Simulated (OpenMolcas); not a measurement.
## Mn⁴⁺: multiconfigurational calculation

System: Mn⁴⁺, among 6 point charges of −2.2 e at 1.71 Å, tetragonal octahedron (D4h), axial distortion 1.13, whose field is part of the energies.
Method: state-averaged CASSCF, active space 3 electrons in the shell 3d, basis ANO-RCC-VDZP, DKH2 scalar Hamiltonian, spin-orbit coupling by RASSI with atomic mean-field integrals (OpenMolcas).

Summary:

```
                                 quantity                                                                 value
                                  outcome                                                             converged
      energy of the lowest spin-free term                                                   −1169.29718 hartree
    energy of the lowest spin-orbit level                                                   −1169.29758 hartree
largest spread among components of a term                                                              0.0 cm⁻¹
                                 hardware  1 thread of Arm Neoverse V1, 24 GiB of memory available, shared host
                                wall time                                                                  11 s
                              peak memory                                                              0.35 GiB
```

Notes:

Without dynamic correlation the splittings between terms come out too large, often by 20 to 50 %. Caveats: point charges lack covalency, field too small at true ligand charges.

Input file:
```
&GATEWAY
Coord
1

Mn 0.0 0.0 0.0
Basis=ANO-RCC-VDZP
Group=XYZ
NoMove
AngMom=0.0 0.0 0.0
AMFI
XField
3 Angstrom 0
1.710000 0.000000 0.000000 -2.200000
0.000000 1.710000 0.000000 -2.200000
0.000000 0.000000 1.932300 -2.200000
&SEWARD
&RASSCF
FileOrb=start.orb
Symmetry=1
Spin=4
nActEl=3 0 0
Inactive=3 6
Ras2=5 0
CIRoot=10 10 1
SDav=10
CIMx=300
Iter=120 100
PrWF=0.3
OrbListing=Nothing
MaxOrb=0
>>> COPY $Project.JobIph JOB001
&RASSCF
FileOrb=start.orb
Symmetry=1
Spin=2
nActEl=3 0 0
Inactive=3 6
Ras2=5 0
CIRoot=40 40 1
SDav=40
CIMx=300
Iter=120 100
PrWF=0.3
OrbListing=Nothing
MaxOrb=0
>>> COPY $Project.JobIph JOB002
&RASSI
NrOfJobIphs=2 10 40
1 2 3 4 5 6 7 8 9 10
1 2 3 4 5 6 7 8 9 10 11 12 13 14 15 16 17 18 19 20 21 22 23 24 25 26 27
28 29 30 31 32 33 34 35 36 37 38 39 40
IphNames
JOB001
JOB002
EJob
SpinOrbit
DIPRint=1.0
SOCoupling=1000.0
Subsets=2
Property=9
'ANGMOM' 1 'ANGMOM' 2 'ANGMOM' 3 'MLTPL  1' 1 'MLTPL  1' 2 'MLTPL  1' 3
'AMFI' 1 'AMFI' 2 'AMFI' 3
SOProperty=3
'ANGMOM' 1 'ANGMOM' 2 'ANGMOM' 3
```

The file start.orb holds starting orbitals from an earlier step. A driver script formed the levels outside the program, from RASSI's spin-orbit matrix and the active-space energies, averaged over the components of each term or state.

Command:
```bash
OMP_NUM_THREADS=1 MOLCAS_MEM=1689 MOLCAS_PROJECT=a pymolcas a.inp > a.log  # once for each step of the input, in one work folder
```

The program's output (extracts):
```
--- SEWARD ---
Basis set label: MN.ANO-RCC...5S4P2D1F.

      Electronic valence basis set:
      ------------------
      Associated Effective Charge  25.000000 au
      Associated Actual Charge     25.000000 au
      Nuclear Model: Point charge

      Shell  nPrim  nBasis  Cartesian Spherical Contaminant
         s      21       5        X
         p      15       4        X
         d      10       2                 X
         f       6       1                 X
                  Relativistic Douglas-Kroll-Hess integrals:
                    - DKH order of Hamiltonian: 2
                    - DKH order of Properties : 0
                  Atomic mean-field integrals
--- RASSCF ---
Wave function specifications:
      -----------------------------

      Number of closed shell electrons          18
      Number of electrons in active shells       3
      Max number of holes in RAS1 space          0
      Max nr of electrons in RAS3 space          0
      Number of inactive orbitals                9
      Number of active orbitals                  5
      Number of secondary orbitals              20
      Spin quantum number                      1.5
      State symmetry                             1
Orbital specifications:
      -----------------------

      Symmetry species                           1   2
                                                ag  au
      Frozen orbitals                            0   0
      Inactive orbitals                          3   6
      Active orbitals                            5   0
      RAS1 orbitals                              0   0
      RAS2 orbitals                              5   0
      RAS3 orbitals                              0   0
      Secondary orbitals                         7  13
      Deleted orbitals                           0   0
      Number of basis functions                 15  19
      Number of CSFs                            10
      Number of root(s) required                10
      Iter CI   SX   CI       RASSCF       Energy    max ROT     max BLB   max BLB  Level Ln srch  Step   QN
          iter iter root      energy       change     param      element    value   shift minimum  type update
 Nr of preliminary CI iterations:   1
      Total energies have been shifted. Add                -1000.00 au
        1   1    7    0  -168.84383911    0.00E+00   2.45E-01*   5  11 2 -6.02E-01*  0.09   0.00    SX    NO
        2   1    7    0  -169.22993978   -3.86E-01* -2.65E-02    6  12 2  2.01E-01*  0.36   0.00    SX    NO
        3   1    7    0  -169.24205206   -1.21E-02* -1.18E-02    3  12 2  1.72E-02*  0.30   0.00    SX    NO
        4   1    6    0  -169.24261824   -5.66E-04* -2.06E-03    6  12 2  9.71E-03*  0.32   0.00    SX    NO
        5   1    6    0  -169.24265353   -3.53E-05*  5.58E-04    5  11 2 -1.64E-03*  0.32   0.81    QN   YES
        6   1    5    0  -169.24265592   -2.40E-06*  8.95E-05    6  12 2  1.03E-04*  0.32   1.01    QN   YES
        7   1    5    0  -169.24265593   -7.46E-09   3.54E-05    6  12 2  2.60E-05   0.32   0.92    QN   YES
      Convergence after  7 iterations
        8   1    5    0  -169.24265593   -6.17E-10   3.54E-05    6  12 2 -3.28E-06   0.32   0.92    QN   YES
      Natural orbitals and occupation numbers for root  1
      sym 1:  -0.000000   1.000000   1.000000   1.000000  -0.000000
      Natural orbitals and occupation numbers for root  2
      sym 1:   0.950353   0.049647   1.000000   0.950353   0.049647
      Natural orbitals and occupation numbers for root  3
      sym 1:   1.000000   0.950353   0.950353   0.049647   0.049647
::    RASSCF root number  1 Total energy:  -1169.29718373
::    RASSCF root number  2 Total energy:  -1169.27883053
::    RASSCF root number  3 Total energy:  -1169.27883053
::    RASSCF root number  4 Total energy:  -1169.27094771
::    RASSCF root number  5 Total energy:  -1169.26051947
::    RASSCF root number  6 Total energy:  -1169.25660926
::    RASSCF root number  7 Total energy:  -1169.25660926
::    RASSCF root number  8 Total energy:  -1169.18773495
::    RASSCF root number  9 Total energy:  -1169.16964694
::    RASSCF root number 10 Total energy:  -1169.16964694
--- RASSCF ---
Wave function specifications:
      -----------------------------

      Number of closed shell electrons          18
      Number of electrons in active shells       3
      Max number of holes in RAS1 space          0
      Max nr of electrons in RAS3 space          0
      Number of inactive orbitals                9
      Number of active orbitals                  5
      Number of secondary orbitals              20
      Spin quantum number                      0.5
      State symmetry                             1
Orbital specifications:
      -----------------------

      Symmetry species                           1   2
                                                ag  au
      Frozen orbitals                            0   0
      Inactive orbitals                          3   6
      Active orbitals                            5   0
      RAS1 orbitals                              0   0
      RAS2 orbitals                              5   0
      RAS3 orbitals                              0   0
      Secondary orbitals                         7  13
      Deleted orbitals                           0   0
      Number of basis functions                 15  19
      Number of CSFs                            40
      Number of root(s) required                40
      Iter CI   SX   CI       RASSCF       Energy    max ROT     max BLB   max BLB  Level Ln srch  Step   QN
          iter iter root      energy       change     param      element    value   shift minimum  type update
 Nr of preliminary CI iterations:   1
      Total energies have been shifted. Add                -1000.00 au
        1   1    5    0  -169.10927064    0.00E+00   1.32E-02    8  15 1 -1.21E-02*  0.30   0.00    SX    NO
        2   1    6    0  -169.11003517   -7.65E-04* -9.85E-04    6  10 2 -1.03E-02*  0.29   0.00    SX    NO
        3   1    6    0  -169.11007026   -3.51E-05* -6.88E-04    4  12 2  9.87E-04*  0.29   0.00    SX    NO
        4   1    6    0  -169.11007226   -2.00E-06*  1.08E-04    5  11 2 -5.53E-04*  0.29   0.00    SX    NO
        5   1    5    0  -169.11007238   -1.26E-07*  3.30E-05    4  12 2  9.75E-05   0.29   0.81    QN   YES
        6   1    4    0  -169.11007239   -9.03E-09  -2.19E-06    5   8 2  4.18E-06   0.29   1.02    QN   YES
      Convergence after  6 iterations
        7   1    4    0  -169.11007239   -3.93E-11  -2.19E-06    5  11 2 -9.42E-07   0.29   1.02    QN   YES
      Natural orbitals and occupation numbers for root  1
      sym 1:   0.813597   0.959607   0.205526   0.959607   0.061663
      Natural orbitals and occupation numbers for root  2
      sym 1:   0.584569   0.891752   0.195171   1.181551   0.146957
      Natural orbitals and occupation numbers for root  3
      sym 1:   0.584569   1.181551   0.195171   0.891752   0.146957
::    RASSCF root number  1 Total energy:  -1169.19634736
::    RASSCF root number  2 Total energy:  -1169.19315242
::    RASSCF root number  3 Total energy:  -1169.19315242
::    RASSCF root number  4 Total energy:  -1169.19277201
::    RASSCF root number  5 Total energy:  -1169.18916755
::    RASSCF root number  6 Total energy:  -1169.18219833
::    RASSCF root number  7 Total energy:  -1169.17797368
::    RASSCF root number  8 Total energy:  -1169.17797368
::    RASSCF root number  9 Total energy:  -1169.17725958
::    RASSCF root number 10 Total energy:  -1169.16727449
::    RASSCF root number 11 Total energy:  -1169.16727449
::    RASSCF root number 12 Total energy:  -1169.16486106
::    RASSCF root number 13 Total energy:  -1169.16430708
::    RASSCF root number 14 Total energy:  -1169.15644112
::    RASSCF root number 15 Total energy:  -1169.15131348
::    RASSCF root number 16 Total energy:  -1169.15131348
::    RASSCF root number 17 Total energy:  -1169.14350604
::    RASSCF root number 18 Total energy:  -1169.14201252
::    RASSCF root number 19 Total energy:  -1169.14128958
::    RASSCF root number 20 Total energy:  -1169.14128958
::    RASSCF root number 21 Total energy:  -1169.13921858
::    RASSCF root number 22 Total energy:  -1169.13672867
::    RASSCF root number 23 Total energy:  -1169.13672867
::    RASSCF root number 24 Total energy:  -1169.12543230
::    RASSCF root number 25 Total energy:  -1169.12508428
::    RASSCF root number 26 Total energy:  -1169.11561732
::    RASSCF root number 27 Total energy:  -1169.11561732
::    RASSCF root number 28 Total energy:  -1169.10357138
::    RASSCF root number 29 Total energy:  -1169.06315549
::    RASSCF root number 30 Total energy:  -1169.06030160
--- RASSI ---
SPIN-FREE ENERGIES:
  (Shifted by EMIN (a.u.) =      -1169.2971837258)

 SF State       Relative EMIN(au)   Rel lowest level(eV)    D:o, cm**(-1)      L_eff

     1             0.0000000000        0.0000000000              0.0000         3.0
     2             0.0183531962        0.4994159109           4028.0610         3.0
     3             0.0183531962        0.4994159109           4028.0610         3.0
     4             0.0262360130        0.7139182829           5758.1393         3.0
     5             0.0366642548        0.9976851987           8046.8738         2.8
     6             0.0405744631        1.1040873865           8905.0653         3.0
     7             0.0405744631        1.1040873865           8905.0653         3.0
    11             0.1008363610        2.7438971673          22131.0232         4.0
    12             0.1040313012        2.8308359184          22832.2315         4.0
    13             0.1040313012        2.8308359184          22832.2315         4.0
    14             0.1044117151        2.8411875088          22915.7227         4.0
    15             0.1080161775        2.9392699279          23706.8107         4.1
     8             0.1094487735        2.9782528490          24021.2292         1.3
    16             0.1149853945        3.1289119814          25236.3771         4.0
    17             0.1192100485        3.2438706753          26163.5815         4.0
    18             0.1192100485        3.2438706753          26163.5815         4.0
    19             0.1199241464        3.2633022688          26320.3078         4.0
    10             0.1275367876        3.4704527872          27991.0894         1.0
     9             0.1275367876        3.4704527872          27991.0894         1.0
    20             0.1299092342        3.5350103500          28511.7813         4.1
    21             0.1299092342        3.5350103500          28511.7813         4.1
    22             0.1323226632        3.6006830963          29041.4677         4.3
    23             0.1328766439        3.6157576792          29163.0524         4.8
    24             0.1407426048        3.8298013798          30889.4313         4.0
    25             0.1458702505        3.9693317275          32014.8195         3.1
    26             0.1458702505        3.9693317275          32014.8195         3.1
    27             0.1536776861        4.1817828750          33728.3535         1.7
    28             0.1551712102        4.2224237337          34056.1441         3.9
    29             0.1558941453        4.2420958016          34214.8101         4.5
    30             0.1558941453        4.2420958016          34214.8101         4.5
    31             0.1579651446        4.2984505637          34669.3419         3.1
    32             0.1604550549        4.3662044748          35215.8140         4.3
    33             0.1604550549        4.3662044748          35215.8140         4.3
    34             0.1717514224        4.6735942945          37695.0801         4.8
    35             0.1720994450        4.6830644702          37771.4622         3.5
    36             0.1815664105        4.9406737243          39849.2210         3.5
    37             0.1815664105        4.9406737243          39849.2210         3.5
    38             0.1936123417        5.2684602120          42492.9973         3.6
    39             0.2340282391        6.3682328069          51363.2615         3.0
    40             0.2368821250        6.4458909993          51989.6171         3.0
Eigenvalues of complex Hamiltonian:
   -----------------------------------
  (Shifted by EMIN (a.u.) =      -1169.2971837258)

 SO State       Relative EMIN(au)   Rel lowest level(eV)    D:o, cm**(-1)     J-value

     1            -0.0004008618        0.0000000000              0.0000         2.6
     2            -0.0004008618        0.0000000000              0.0000         2.6
     3            -0.0003469214        0.0014677911             11.8385         2.5
     4            -0.0003469214        0.0014677911             11.8385         2.5
     5             0.0167776203        0.4674503101           3770.2410         2.3
     6             0.0167776203        0.4674503101           3770.2410         2.3
     7             0.0179121489        0.4983224056           4019.2413         2.7
     8             0.0179121489        0.4983224056           4019.2413         2.7
     9             0.0187513808        0.5211590695           4203.4314         2.6
    10             0.0187513808        0.5211590695           4203.4314         2.6
    11             0.0194689174        0.5406842346           4360.9125         2.3
    12             0.0194689174        0.5406842346           4360.9125         2.3
    13             0.0257644436        0.7119942304           5742.6207         2.6
    14             0.0257644436        0.7119942304           5742.6207         2.6
    15             0.0261446760        0.7223408818           5826.0721         2.5
    16             0.0261446760        0.7223408818           5826.0721         2.5
    17             0.0358968604        0.9877113388           7966.4292         2.7
    18             0.0358968604        0.9877113388           7966.4292         2.7
    19             0.0361515305        0.9946412632           8022.3228         2.7
    20             0.0361515305        0.9946412632           8022.3228         2.7
    21             0.0403291517        1.1083201277           8939.2047         2.9
    22             0.0403291517        1.1083201277           8939.2047         2.9
    23             0.0409993557        1.1265573076           9086.2975         2.8
    24             0.0409993557        1.1265573076           9086.2975         2.8
    25             0.0411008546        1.1293192351           9108.5739         3.5
    26             0.0411008546        1.1293192351           9108.5739         3.5
    27             0.0418202507        1.1488949998           9266.4631         3.5
    28             0.0418202507        1.1488949998           9266.4631         3.5
    29             0.1003185991        2.7407161529          22105.3666         3.3
    30             0.1003185991        2.7407161529          22105.3666         3.3
    31             0.1027682404        2.8073742883          22643.0007         3.5
    32             0.1027682404        2.8073742883          22643.0007         3.5
    33             0.1047645988        2.8616979682          23081.1507         3.9
    34             0.1047645988        2.8616979682          23081.1507         3.9
    35             0.1047824770        2.8621844571          23085.0745         3.9
    36             0.1047824770        2.8621844571          23085.0745         3.9
    37             0.1076343544        2.9397879943          23710.9892         2.5
    38             0.1076343544        2.9397879943          23710.9892         2.5
    39             0.1091634857        2.9813977765          24046.5948         1.7
    40             0.1091634857        2.9813977765          24046.5948         1.7
    41             0.1092146768        2.9827907597          24057.8299         2.0
Weights of the five most important spin-orbit-free states for each spin-orbit state.

 SO State  Total energy (au)           Spin-free states, spin, and weights
 -------------------------------------------------------------------------------------------------------
    1        -0.000401       1 1.5  0.9815    3 1.5  0.0086    2 1.5  0.0086    4 1.5  0.0006   19 0.5  0.0002
    2        -0.000401       1 1.5  0.9815    3 1.5  0.0086    2 1.5  0.0086    4 1.5  0.0006   19 0.5  0.0002
    3        -0.000347       1 1.5  0.9871    4 1.5  0.0057    2 1.5  0.0032    3 1.5  0.0032   18 0.5  0.0002
    4        -0.000347       1 1.5  0.9871    4 1.5  0.0057    2 1.5  0.0032    3 1.5  0.0032   17 0.5  0.0002
    5         0.016778       3 1.5  0.4932    2 1.5  0.4932    1 1.5  0.0058    6 1.5  0.0035    7 1.5  0.0035
    6         0.016778       2 1.5  0.4932    3 1.5  0.4932    1 1.5  0.0058    6 1.5  0.0035    7 1.5  0.0035
    7         0.017912       2 1.5  0.4920    3 1.5  0.4920    1 1.5  0.0111    5 1.5  0.0034    7 1.5  0.0004
    8         0.017912       3 1.5  0.4920    2 1.5  0.4920    1 1.5  0.0111    5 1.5  0.0034    7 1.5  0.0004
    9         0.018751       3 1.5  0.4918    2 1.5  0.4918    5 1.5  0.0077    1 1.5  0.0062    7 1.5  0.0008
   10         0.018751       2 1.5  0.4918    3 1.5  0.4918    5 1.5  0.0077    1 1.5  0.0062    7 1.5  0.0008
   11         0.019469       3 1.5  0.4936    2 1.5  0.4936    6 1.5  0.0040    7 1.5  0.0040    5 1.5  0.0036
   12         0.019469       3 1.5  0.4936    2 1.5  0.4936    7 1.5  0.0040    6 1.5  0.0040    5 1.5  0.0036
```

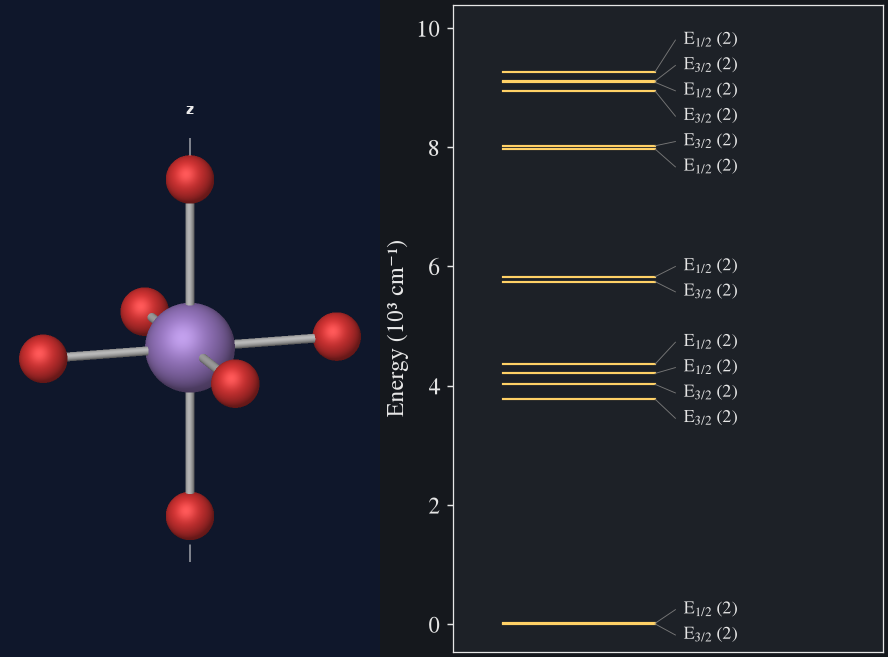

Figure 1. Mn⁴⁺ (3d³) among 6 point charges of −2.2 e at 1.71 Å, arranged as: tetragonal octahedron (D4h), axial distortion 1.13, with its levels. Labels give the representation in O, Td, D4 or D3 as the site allows (double group for half-integer spin) where it could be assigned and, in brackets, the degeneracy; spin-free states, where drawn, share the zero of the spin-orbit levels. The ground level is E₃/₂, a Kramers doublet, 100 % from states of spin multiplicity 4. Its principal g values are 1.79, 3.45 and 3.45, easy-plane. The next level lies at 12 cm⁻¹ (E₁/₂).
